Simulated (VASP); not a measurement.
# Where the states of Cu₃Sn lie

Cu₃Sn in the orthorhombic space group Pmmn, a = 4.266 Å, b = 5.443 Å and c = 4.728 Å. Computed with AM05 in VASP (9 × 7 × 8 k-points). The cell was relaxed with AM05. Zero is the Fermi level.

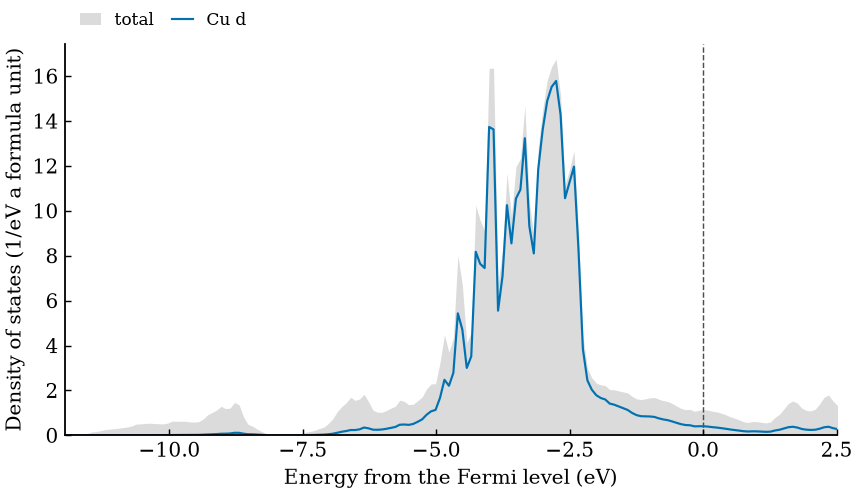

The density of states at the Fermi level is 1.1 per eV and formula unit. From about −7.5 eV up to zero the filled states follow one another without a break and hold 35 electrons a formula unit; taken together they are mostly Cu d (about 80 %). Of the uppermost eV alone Cu d makes up only about 45 %. The next group, from −11.5 to −8.2 eV, holds 2 electrons: mainly Sn s (about 40 %). The run's other 10 electrons a formula unit lie deeper. Shares are parts of the total, and like the curves by orbital they count only what lies inside spheres round the atoms. No spin–orbit coupling is included, which for Sn changes the states noticeably. Cu₃Sn is reported in other crystal structures too.

Measured cost: 2.9 min on 4 MPI ranks of Intel Xeon Platinum 8375C at 2.90GHz (Ice Lake), shared host (VASP, SCF and DOS, AM05, Cu3Sn, 8 atoms, k-mesh 9×7×8, cutoff 400 eV).
